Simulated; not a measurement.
# Charge state +2 of H_N in GaN (P6_3mc)

One charge state (+2) of a hydrogen on a lattice site in GaN (P6_3mc), run in a cell of 72 host atoms with 1 N taken out and 1 H put in.

Calculated with an electronic-structure code; plane-wave PAW DFT, r2SCAN; relaxation and single points of a defect supercell at fixed charge in a uniform background.

## (1) Set-up

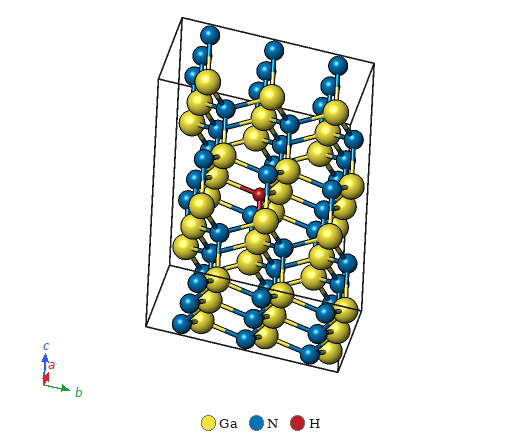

The cell as given, from a free direction (gallium yellow, nitrogen blue, hydrogen red). Some periodic images of atoms are drawn too.

The cell holds 72 atoms: 36 Ga, 35 N and 1 H. Cell: a = 9.550 Å, b = 9.550 Å, c = 10.368 Å, α = 90.0°, β = 90.0°, γ = 120.0°. It derives from GaN (space group P6_3mc). Nearest the centre at fractional (0.556, 0.444, 0.438): H35 at 0.00 Å, Ga26 at 1.95 Å, Ga58 at 1.95 Å, Ga34 at 1.95 Å, Ga33 at 1.95 Å, N28 at 3.18 Å, N32 at 3.18 Å, N60 at 3.18 Å. The cell carries charge +2.

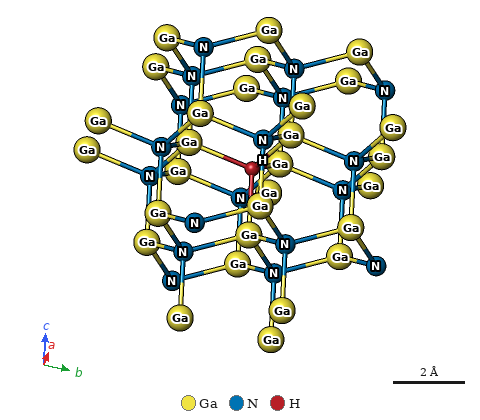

The atoms within 5 Å of the centre.

As a file:

```xyz
72
Lattice="9.5498 0.0000 0.0000 -4.7749 8.2704 0.0000 0.0000 0.0000 10.3677" Properties=species:S:1:pos:R:3 pbc="T T T"
Ga    1.5916    0.9189    2.5873
Ga    0.0000    1.8379    5.1792
N     1.5916    0.9189    4.5405
N     0.0000    1.8379    1.9486
Ga    1.5916    0.9189    7.7711
Ga    0.0000    1.8379   10.3630
N     1.5916    0.9189    9.7243
N     0.0000    1.8379    7.1324
Ga    0.0000    3.6757    2.5873
Ga   -1.5916    4.5947    5.1792
N     0.0000    3.6757    4.5405
N    -1.5916    4.5947    1.9486
Ga    0.0000    3.6757    7.7711
Ga   -1.5916    4.5947   10.3630
N     0.0000    3.6757    9.7243
N    -1.5916    4.5947    7.1324
Ga   -1.5916    6.4325    2.5873
Ga   -3.1833    7.3515    5.1792
N    -1.5916    6.4325    4.5405
N    -3.1833    7.3515    1.9486
Ga   -1.5916    6.4325    7.7711
Ga   -3.1833    7.3515   10.3630
N    -1.5916    6.4325    9.7243
N    -3.1833    7.3515    7.1324
Ga    4.7749    0.9189    2.5873
Ga    3.1833    1.8379    5.1792
N     4.7749    0.9189    4.5405
N     3.1833    1.8379    1.9486
Ga    4.7749    0.9189    7.7711
Ga    3.1833    1.8379   10.3630
N     4.7749    0.9189    9.7243
N     3.1833    1.8379    7.1324
Ga    3.1833    3.6757    2.5873
Ga    1.5916    4.5947    5.1792
H     3.1833    3.6757    4.5405
N     1.5916    4.5947    1.9486
Ga    3.1833    3.6757    7.7711
Ga    1.5916    4.5947   10.3630
N     3.1833    3.6757    9.7243
N     1.5916    4.5947    7.1324
Ga    1.5916    6.4325    2.5873
Ga    0.0000    7.3515    5.1792
N     1.5916    6.4325    4.5405
N     0.0000    7.3515    1.9486
Ga    1.5916    6.4325    7.7711
Ga    0.0000    7.3515   10.3630
N     1.5916    6.4325    9.7243
N     0.0000    7.3515    7.1324
Ga    7.9582    0.9189    2.5873
Ga    6.3665    1.8379    5.1792
N     7.9582    0.9189    4.5405
N     6.3665    1.8379    1.9486
Ga    7.9582    0.9189    7.7711
Ga    6.3665    1.8379   10.3630
N     7.9582    0.9189    9.7243
N     6.3665    1.8379    7.1324
Ga    6.3665    3.6757    2.5873
Ga    4.7749    4.5947    5.1792
N     6.3665    3.6757    4.5405
N     4.7749    4.5947    1.9486
Ga    6.3665    3.6757    7.7711
Ga    4.7749    4.5947   10.3630
N     6.3665    3.6757    9.7243
N     4.7749    4.5947    7.1324
Ga    4.7749    6.4325    2.5873
Ga    3.1833    7.3515    5.1792
N     4.7749    6.4325    4.5405
N     3.1833    7.3515    1.9486
Ga    4.7749    6.4325    7.7711
Ga    3.1833    7.3515   10.3630
N     4.7749    6.4325    9.7243
N     3.1833    7.3515    7.1324
```

Known beforehand: the electronic dielectric constant, (5.83, 5.83, 6.02), and the static one, (10.10, 10.10, 11.19), computed on the host (DFPT, PBEsol, on the r2SCAN cell), and a cell off the functional's own equilibrium shifts the ionic part.

The cell's shortest repeat is 9.5 Å.

## (2) Geometry, r2SCAN

Each atom starts 0.05 Å or so off its site in a random direction: a symmetric start keeps its symmetry, and would miss off-centre moves and Jahn–Teller distortions. Forces are taken at one point at (¼, ¼, ¼). The cell holds 2 electrons fewer than the neutral one, with a uniform background that keeps it neutral on the whole.

qp2.relax/input.yaml

```yaml
crystal:
  lattice:
    - [3.18327254, 0.0, 0.0]
    - [-1.59163627, 2.75679489, 0.0]
    - [0.0, 0.0, 5.18383161]
  atoms:
    - { symbol: Ga, position: [0.66666667, 0.33333333, 0.49910624] }
    - { symbol: Ga, position: [0.33333333, 0.66666667, 0.99910624] }
    - { symbol: "N", position: [0.66666667, 0.33333333, 0.87589376] }
    - { symbol: "N", position: [0.33333333, 0.66666667, 0.37589376] }
  supercell: [3, 3, 2]
  defects: [{ substitution: { at: 34, symbol: H } }]
total_charge: 2
basis:
  ecutwfc: 500
  xc_grid: 2
hamiltonian:
  xc: r2scan
  pseudopotentials: { kind: paw, paw: { folder: soft_1 } }
kpoints:
  mp_grid: { grid: [1, 1, 1], shift: [0.25, 0.25, 0.25] }
scf:
  occupations: { method: fixed }
  max_iter: 80
output:
  forces: true
  charged_corrections: { epsilon: [5.83, 5.83, 6.02], static_epsilon: [10.1, 10.1, 11.19] }
relax:
  f_tol: 0.02
  max_steps: 80
  random_displacement: { amplitude: 0.05, seed: 1449 }
checkpoint:
  write: "../qp2.relax.run"
  compress: false
  write_wavefunctions: true
  write_every: 100000
```

Command:

```console
$ dft run input.yaml --threads 4 --pin off --max-ram 15073MiB --backend cpu --events-out ev --progress --plain --runs-dir out
```

Numbers of over 12 decimals in the logs are rounded to 6 here.

What it wrote:

```text
[... repeated set-up lines and file paths are left out, and long positions are rounded to six places ...]
Engine: dft, aarch64-unknown-linux-gnu
Pseudopotentials: kind: paw
Pseudopotential: Ga, paw, valence charge 13, recommended cutoff 500 eV (meta_gga), soft_1/Ga.paw
Pseudopotential: N, paw, valence charge 5, recommended cutoff 500 eV (meta_gga), soft_1/N.paw
Pseudopotential: H, paw, valence charge 1, recommended cutoff 500 eV (meta_gga), soft_1/H.paw
Functional definition: r2SCAN
  parameter k0 = 0.174
  parameter k1 = 0.065
  parameter a1 = 4.9479
  exchange = r2scan_x(k0 = k0, k1 = k1, a1 = a1)
  correlation = r2scan_c
Crystal: 72 atoms, lattice volume = 818.845 Å³
Basis set: ecut = 500 eV, 20899 PW (Γ), exchange–correlation on 144×144×160 points (8 copies of the dense FFT grid, shifted against one another)
Bands: 393, of which v1, the nominal top of the filled ones, is band 321 counted from 1 (320 counted from 0)
Symmetry: 1 space group operations
k-points: 1
Non-local potential: Ga, projectors of the file, l = 0: 2, l = 1: 2, l = 2: 3, l = 3: 1
Non-local potential: N, projectors of the file, l = 0: 2, l = 1: 2, l = 2: 1
Non-local potential: H, projectors of the file, l = 0: 2, l = 1: 1
PAW form: soft (Blöchl's): semilocal exchange-correlation on the pseudo side does not see the compensation charge
PAW frozen core: Ga, regenerated for the run's functional (the file was generated under x = pbe(κ = 0.804, μ = 0.219515), c = pbe(β = 0.066725))
PAW frozen core: N, regenerated for the run's functional (the file was generated under x = pbe(κ = 0.804, μ = 0.219515), c = pbe(β = 0.066725))
PAW one-centre angular grid: Ga, 590 points (default); XC on 160 Gauss nodes
PAW one-centre angular grid: N, 302 points (default); XC on 160 Gauss nodes
PAW one-centre angular grid: H, 302 points (default); XC on 160 Gauss nodes
Initial density: superposition of atomic densities (chi_scale 0.1, normalization cell, long waves kept (reshape's long-wave potential 0.27 eV rms))
Initial wavefunctions: pseudopotential atomic-orbital guess
Functional: x = r2scan, c = r2scan; τ floored in thin density (d = 2e-4 eV/Å³)
SCF iter   1: F=—  HF=-150019.196484 eV  |F-HF|=—  |Δ(HF+E_count)|=         —  Δρ=1.24e-1  dr2=9.48e1  dr2_τ=9.73e0  ethr=3.10e-3  ⟨swp⟩=4.0  Hψ=1026  notcnv=0  defer=68
preconditioner: auto → Resta (q_TF=auto, 2.620 Å⁻¹)  ε∞=4.3  [insulator: Δε(μ)=3.297 eV  Ē_g=18.052 eV  n_scr=236 (ndim 8)  ℏωp=32.9 eV  f_vac=0.000  ε∞_Penn≈4.3]
SCF iter   2: F=—  HF=-149997.587594 eV  |F-HF|=—  |Δ(HF+E_count)|=    2.16e1  Δρ=5.38e-2  dr2=1.30e1  dr2_τ=1.36e0  ethr=3.10e-3  ⟨swp⟩=3.0  Hψ=755  notcnv=0  defer=70
SCF iter   3: F=—  HF=-149998.236646 eV  |F-HF|=—  |Δ(HF+E_count)|=   6.49e-1  Δρ=1.84e-2  dr2=2.19e0  dr2_τ=1.48e-1  ethr=2.02e-3  ⟨swp⟩=2.0  Hψ=431  notcnv=0  defer=69
SCF iter   4: F=—  HF=-149998.056833 eV  |F-HF|=—  |Δ(HF+E_count)|=   1.80e-1  Δρ=4.34e-3  dr2=9.47e-2  dr2_τ=4.43e-3  ethr=3.42e-4  ⟨swp⟩=3.0  Hψ=648  notcnv=0  defer=70
SCF iter   5: F=—  HF=-149998.121298 eV  |F-HF|=—  |Δ(HF+E_count)|=   6.45e-2  Δρ=1.94e-3  dr2=3.22e-2  dr2_τ=3.61e-3  ethr=1.47e-5  ⟨swp⟩=3.0  Hψ=650  notcnv=0  defer=70
SCF iter   6: F=—  HF=-149998.108292 eV  |F-HF|=—  |Δ(HF+E_count)|=   1.30e-2  Δρ=4.06e-4  dr2=1.40e-3  dr2_τ=4.89e-5  ethr=5.01e-6  ⟨swp⟩=2.0  Hψ=648  notcnv=0  defer=70
SCF iter   7: F=—  HF=-149998.109408 eV  |F-HF|=—  |Δ(HF+E_count)|=   1.12e-3  Δρ=1.64e-4  dr2=1.84e-4  dr2_τ=1.68e-5  ethr=2.18e-7  ⟨swp⟩=2.0  Hψ=716  notcnv=0  defer=70
SCF iter   8: F=—  HF=-149998.109419 eV  |F-HF|=—  |Δ(HF+E_count)|=   1.10e-5  Δρ=6.71e-5  dr2=3.80e-5  dr2_τ=2.48e-6  ethr=2.87e-8  ⟨swp⟩=2.0  Hψ=646  notcnv=0  defer=70
SCF iter   9: F=-149998.109418 eV  HF=-149998.109419 eV  |F-HF|=6.73e-7  |Δ(HF+E_count)|=   3.60e-7  Δρ=1.79e-5  dr2=2.72e-6  dr2_τ=1.61e-7  ethr=1.56e-9  ⟨swp⟩=4.0  Hψ=1261  notcnv=0
SCF 1 converged in 9 iterations: F = -149998.109418 eV  dr2 = 2.72e-6
  greatest PAW one-centre occupation: 0.994 electrons in one spin orbital (limit 2), on the Ga atom at site 32 (counted from 0), in its partial waves of l = 2
relax step   1: F+E_penalty+E_count = -149998.10941817 eV  Δ(F+E_penalty+E_count) = +0.000e0 eV  max|allowed force component| = 2.675e0 eV/Å  Δτ_max = 0.0000 Å  (9 SCF iters, dr2 threshold 1.00e-5 eV, accepted)
[... the SCF cycles and remarks between the steps are left out from here to the last step ...]
relax step   2: F+E_penalty+E_count = -150000.52767337 eV  Δ(F+E_penalty+E_count) = -2.418e0 eV  max|allowed force component| = 1.186e0 eV/Å  Δτ_max = 0.1953 Å  (7 SCF iters, dr2 threshold 1.00e-4 eV, accepted)
relax step   3: F+E_penalty+E_count = -150001.06490966 eV  Δ(F+E_penalty+E_count) = -5.372e-1 eV  max|allowed force component| = 2.059e-1 eV/Å  Δτ_max = 0.1049 Å  (6 SCF iters, dr2 threshold 8.79e-5 eV, accepted)
relax step   4: F+E_penalty+E_count = -150001.08398379 eV  Δ(F+E_penalty+E_count) = -1.907e-2 eV  max|allowed force component| = 1.299e-1 eV/Å  Δτ_max = 0.0777 Å  (6 SCF iters, dr2 threshold 2.65e-6 eV, accepted)
relax step   5: F+E_penalty+E_count = -150001.08747426 eV  Δ(F+E_penalty+E_count) = -3.490e-3 eV  max|allowed force component| = 5.894e-2 eV/Å  Δτ_max = 0.0269 Å  (6 SCF iters, dr2 threshold 1.05e-6 eV, accepted)
relax step   6: F+E_penalty+E_count = -150001.08935650 eV  Δ(F+E_penalty+E_count) = -1.882e-3 eV  max|allowed force component| = 4.187e-2 eV/Å  Δτ_max = 0.0191 Å  (6 SCF iters, dr2 threshold 7.15e-7 eV, accepted)
relax step   7: F+E_penalty+E_count = -150001.09208963 eV  Δ(F+E_penalty+E_count) = -2.733e-3 eV  max|allowed force component| = 3.474e-2 eV/Å  Δτ_max = 0.0561 Å  (8 SCF iters, accepted)
relax step   8: F+E_penalty+E_count = -150001.09275380 eV  Δ(F+E_penalty+E_count) = -6.642e-4 eV  max|allowed force component| = 1.883e-2 eV/Å  Δτ_max = 0.0056 Å  (5 SCF iters, dr2 threshold 6.09e-7 eV, accepted)
iter 1 solved again at ethr=6.25e-11 eV; its pass at ethr=3.10e-3 eV (dr2=4.01e-7 eV) is discarded
SCF iter   1: F=—  HF=-150001.092754 eV  |F-HF|=—  |Δ(HF+E_count)|=         —  Δρ=7.01e-6  dr2=4.01e-7  dr2_τ=4.43e-8  ethr=6.25e-11  ⟨swp⟩=1.0  Hψ=991  notcnv=0  defer=68
SCF iter   2: F=-150001.092754 eV  HF=-150001.092754 eV  |F-HF|=1.02e-9  |Δ(HF+E_count)|=   8.61e-8  Δρ=3.01e-6  dr2=8.40e-8  dr2_τ=6.37e-9  ethr=1.56e-11  ⟨swp⟩=2.0  Hψ=1302  notcnv=0
SCF 9 converged in 2 iterations: F = -150001.092754 eV  dr2 = 8.40e-8
relax step   9: F+E_penalty+E_count = -150001.09275399 eV  Δ(F+E_penalty+E_count) = -1.943e-7 eV  max|allowed force component| = 1.898e-2 eV/Å  Δτ_max = 0.0000 Å  (2 SCF iters, accepted)
NSCF: frozen V_eff on 1 k-points
the band table was solved once a step of the walk had ended and its energy, with any forces and stress, was formed, with the checks that follow a solve (1497 applications of the Hamiltonian). They found nothing against the state; [...]
iter 1 solved again at ethr=1.31e-11 eV; its pass at ethr=3.10e-3 eV (dr2=8.41e-8 eV) is discarded
SCF iter   1: F=—  HF=-150001.092754 eV  |F-HF|=—  |Δ(HF+E_count)|=         —  Δρ=3.01e-6  dr2=8.40e-8  dr2_τ=6.39e-9  ethr=1.31e-11  ⟨swp⟩=1.0  Hψ=1090  notcnv=0
SCF iter   2: F=-150001.092754 eV  HF=-150001.092754 eV  |F-HF|=4.45e-9  |Δ(HF+E_count)|=   5.01e-9  Δρ=1.88e-6  dr2=3.46e-8  dr2_τ=3.97e-10  ethr=1.31e-11  ⟨swp⟩=3.0  Hψ=1014  notcnv=0
SCF 10 converged in 2 iterations: F = -150001.092754 eV  dr2 = 3.46e-8
NSCF: frozen V_eff on 1 k-points
the band table was solved once a step of the walk had ended and its energy, with any forces and stress, was formed, with the checks that follow a solve (1108 applications of the Hamiltonian). They found nothing against the state; [...]
SCF converged after 2 iterations
Free energy (F): -150001.092754 eV
Harris-Foulkes:  -150001.092754 eV  (|F-HF|=4.45e-9)
Internal energy: -150001.092754 eV  (E = F + TS)
E sigma→0 (E₀):  -150001.092754 eV
Fermi energy:    9.051382 eV
--- Per-component energies (eV) ---
  E_band       = -617.565954
  E_kinetic    = 8513.036228
  E_local      = -51585.526679  (includes V_loc(G=0)·N_el)
  E_nonlocal   = -1948.971102
  E_hartree    = 32661.047305
  E_xc         = -4101.657932
  E_vxc        = -4942.347201  (∫ρ·V_xc dr)
  E_paw        = -76954.848248  (= ΣΔE_a)
  E_vpaw       = -16244.668435  (= ΣTr[D̂ρ^β])
  E_aug_tail   = 0.000848  (compensation charges beyond the density's cutoff)
  E_vtau       = 268.814749  (kinetic-family band-sum trace: ∫τ·v_τ [+ j·A + Jᵃ·Aᵃ] dr)
  E_ewald      = -56559.628053
  E_core_change = -24.545120  (= ΣΔE_core)
  E_smearing   = -0.000000  (= −TS)
  E_closure    = -0.000000  (closes the sum)
  E_deformation_potential = 35.994663  (in the stress; not in F)
  Σ components = -150001.092754   (vs F -150001.092754, Δ=0.00e0)
--- Forces (eV/Å), atoms counted from 1 ---
  atom   1  Ga     0.00349536     0.00332661     0.00561593
  atom   2  Ga     0.00181533     0.00710580     0.00183563
  [... 23 atoms left out ...]
  atom  26  Ga     0.00240135     0.00705920    -0.00022697
  [... 1 atom left out ...]
  atom  28  N      0.00302657    -0.00350906    -0.00385571
  [... 3 atoms left out ...]
  atom  32  N      0.00006143    -0.00313332    -0.00215835
  atom  33  Ga    -0.00119721     0.00272683     0.01160929
  atom  34  Ga     0.01175357    -0.00924380    -0.00261907
  atom  35  H     -0.00823304     0.00643761    -0.00628444
  atom  36  N     -0.00162058     0.00332293     0.00961735
  [... 21 atoms left out ...]
  atom  58  Ga     0.01908128     0.00645444     0.00244739
  [... 1 atom left out ...]
  atom  60  N      0.00174006     0.00004264     0.00083268
  [... 3 atoms left out ...]
  atom  64  N     -0.00719975     0.00096680    -0.00742874
  [... 8 atoms left out ...]
  max |Σ_I F_I| component: 8.54e-3 eV/Å
--- Charged-cell corrections in eV (Makov–Payne, q = +2.000 e, ε = [10.100, 10.100, 11.190]) ---
  F (periodic)     = -150001.092754  (uncorrected; the corrections below are reported, never added to it)
  E_corr1          = +0.839508  (monopole, q²α_M/2ε̄L, of the cell on which ε is isotropic)
  F Makov-Payne    = -150000.253246  (F + E_corr1; no measured alignment; for a localised charge, not one spread in a band: unchecked)
  no potential alignment in this run, which stands beside a crystal: run the host's input off dft write-host-input, and read the two finished runs by dft place-levels (neither reads a slab, a wire or a sheet, whose cell leaves a vacuum)
--- Band table (eV) ---
  k-point 0: bands = ["-7.2542", "-7.0931", "-7.0346", "-6.9785", [... 385 left out ...] "18.4370", "18.4510", "18.5458", "18.7932"]
--- Relaxed structure (9 steps of the walk, 9 accepted, 0 SCFs on fresh bases) ---
  F+E_penalty+E_count = -150001.09275399 eV   max|allowed force component| = 1.898e-2 eV/Å
  atoms:
    - { symbol: Ga, position: [0.220389, 0.109899, 0.248581] }
    - { symbol: Ga, position: [0.109550, 0.221249, 0.501155] }
    [... 23 atoms left out ...]
    - { symbol: Ga, position: [0.431154, 0.196056, 0.507974] }
    [... 1 atom left out ...]
    - { symbol: N, position: [0.443637, 0.220251, 0.188929] }
    [... 3 atoms left out ...]
    - { symbol: N, position: [0.444674, 0.222229, 0.689210] }
    - { symbol: Ga, position: [0.555697, 0.444425, 0.218044] }
    - { symbol: Ga, position: [0.437340, 0.563182, 0.505055] }
    - { symbol: H, position: [0.555383, 0.454782, 0.453430] }
    - { symbol: N, position: [0.443663, 0.556172, 0.188110] }
    [... 21 atoms left out ...]
    - { symbol: Ga, position: [0.797799, 0.566042, 0.506455] }
    [... 1 atom left out ...]
    - { symbol: N, position: [0.779764, 0.556341, 0.188693] }
    [... 3 atoms left out ...]
    - { symbol: N, position: [0.777292, 0.554969, 0.688918] }
    [... 8 atoms left out ...]
```

It took 4 min on 4 threads of Arm Neoverse V2, shared host; peak memory 2.8 GiB; 15 min of CPU time.

Relaxation path:

| step | energy less that of the first step (eV) | largest force component (eV/Å) |
| --- | --- | --- |
| 1 | 0.0000 | 2.6745 |
| 2 | -2.4183 | 1.1862 |
| 3 | -2.9555 | 0.2059 |
| 4 | -2.9746 | 0.1299 |
| 5 | -2.9781 | 0.0589 |
| 6 | -2.9799 | 0.0419 |
| 7 | -2.9827 | 0.0347 |
| 8 | -2.9833 | 0.0188 |
| 9 | -2.9833 | 0.0190 |

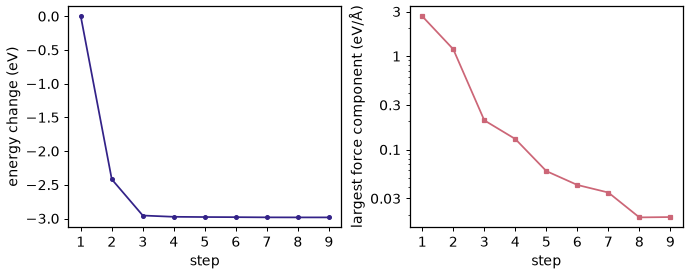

Energy and largest force along the relaxation.

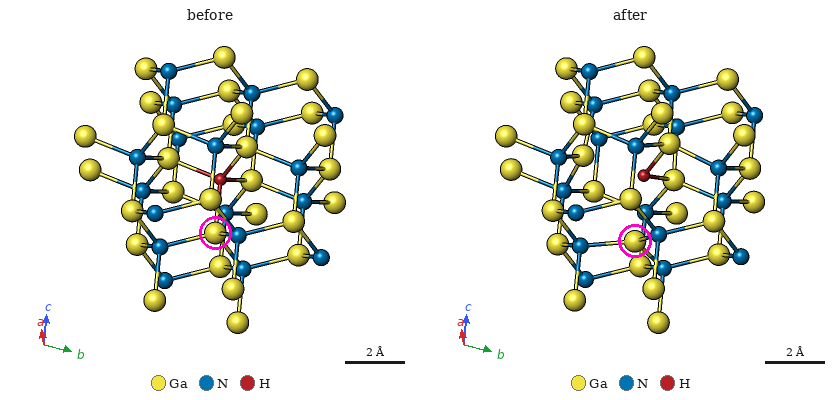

Before and after: the atoms that start within 5 Å of the centre. Ga33, which moves most, is ringed if it is among them.

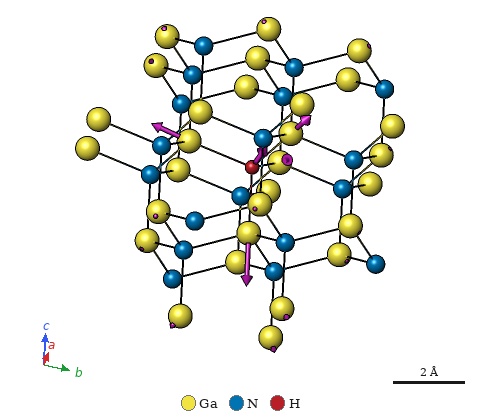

Displacements in the relaxation from the typed sites near the centre, exaggerated, the mean shift taken out; the longest in the cell stands for 0.33 Å.

The atoms that moved most (Å, from the sites as typed, ahead of the random displacement, the mean shift of all atoms taken out):

| atom | dx | dy | dz | length |
| --- | --- | --- | --- | --- |
| Ga33 | 0.000 | 0.002 | -0.329 | 0.329 |
| Ga26 | -0.003 | -0.214 | 0.085 | 0.231 |
| H35 | -0.052 | 0.088 | 0.158 | 0.188 |
| Ga58 | 0.140 | 0.089 | 0.069 | 0.179 |
| Ga34 | -0.105 | 0.065 | 0.054 | 0.135 |
| Ga38 | -0.028 | 0.016 | -0.039 | 0.051 |
| Ga62 | 0.020 | 0.017 | -0.037 | 0.045 |
| Ga30 | -0.004 | -0.025 | -0.036 | 0.044 |

The largest force component ends at 0.0190 eV/Å, within the tolerance of 0.02 eV/Å. The energy fell by 2.98 eV, counted from the randomly displaced start.

Neighbours of H35 at the end:

| atom | distance (Å) |
| --- | --- |
| Ga34 | 1.948 |
| Ga58 | 2.081 |
| Ga26 | 2.214 |
| Ga33 | 2.442 |
| N40 | 2.997 |
| N64 | 3.056 |
| N43 | 3.074 |
| Ga37 | 3.090 |
| N32 | 3.111 |
| N11 | 3.122 |
| N67 | 3.133 |

(Continued in part 2 of 2.)

[Logs are printed without paths, hosts, clocks, repeated set-up lines and the standing remarks that a program may print on its own settings, such as how far it seeks lower states.]

[Hosts, paths, dates, database ids (printed as entryN), source tags and the programs' standing remarks are cut or masked in the printed files.]

[A defect's name tells the site on which it was built; relaxed atoms can leave that site.]

[For some hosts the program warned that the k-mesh of the response run may be too coarse for force constants and the static dielectric constant; such warnings are not shown here.]
